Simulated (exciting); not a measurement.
K2HfF6, space group P-62m, K K edge of atom 2, with 3 F at 2.64 Å and 6 F at 2.83 Å (9-fold, site symmetry -6); the tensor is averaged over the atoms equivalent by symmetry. Method: exciting, all-electron LAPW+lo, LDA, exchange and screened direct term (singlet BSE), 2×2×4 shifted k points, 58 conduction bands, |G+q| up to 3 bohr⁻¹, full RPA screening with nempty = 92, Lorentzian half width 0.45 eV.

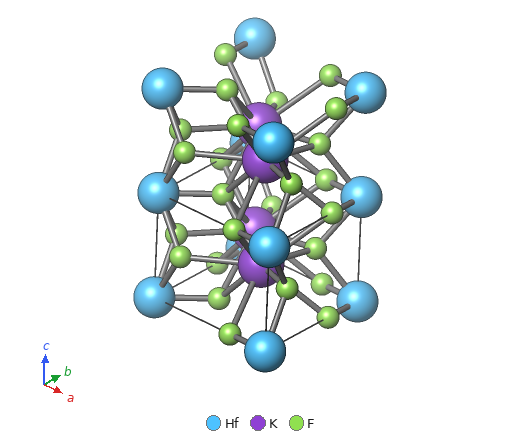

The structure (hafnium blue, potassium purple, fluorine green). 1×1×2 cells are drawn. Some periodic images of atoms are drawn too.

```xyz
9
Lattice="6.5204 0.0000 0.0000 -3.2602 5.6469 0.0000 0.0000 0.0000 3.5002" Properties=species:S:1:pos:R:3 pbc="T T T"
Hf    0.0000    0.0000    0.0000
K     0.0000    3.7646    1.7501
K     3.2602    1.8823    1.7501
F    -2.2228    3.8501    0.0000
F     1.0374    1.7968    0.0000
F     4.4457    0.0000    0.0000
F     1.4108    0.0000    1.7501
F     2.5548    4.4251    1.7501
F    -0.7054    1.2218    1.7501
```

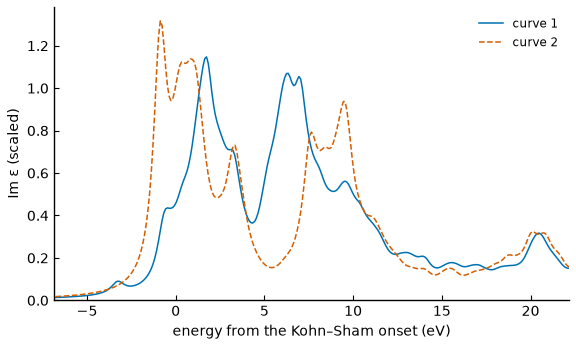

Energy from the Kohn–Sham onset, core level to the lowest empty state found on the meshes used; scaled to the maximum of the polarisation mean.

**Question.** The curves are the diagonal elements of Im ε for ε ∥ c and ⊥ c. Which is which?

Curve 1: ε ⊥ c, maxima 1.7 eV (1.15), 6.3 eV (1.07) and 6.9 eV (1.05); 3 lower ones aren't listed. Curve 2: ε ∥ c, maxima -0.9 eV (1.32), 0.8 eV (1.14) and 9.4 eV (0.94); 3 lower ones aren't listed. A K edge probes the empty p states along ε, which follow the bonds' lengths and directions.

Measured cost of this study's runs, whether or not they are used above (exciting, LDA, LAPW, K2HfF6, 9 atoms), all on 2 MPI ranks of Arm Neoverse V2, shared host:

| run | k-mesh | empty bands | runs | wall time |
| --- | --- | --- | --- | --- |
| SCF | 3×3×4 | – | 2 | 3.9 to 4.4 min each |
| core-level BSE | 2×2×4 | 58 | 1 | 24 min |

Each time is that of one step. Some steps read the files of earlier runs, which need not all be listed here.

[Banner, clock and machine lines of the logs are left out without a mark of their own.]

[Logs are printed without paths, hosts, clocks, repeated set-up lines and the standing remarks that a program may print on its own settings, such as how far it seeks lower states.]

[Hosts, paths, dates, database ids (printed as entryN), source tags and the programs' standing remarks are cut or masked in the printed files.]
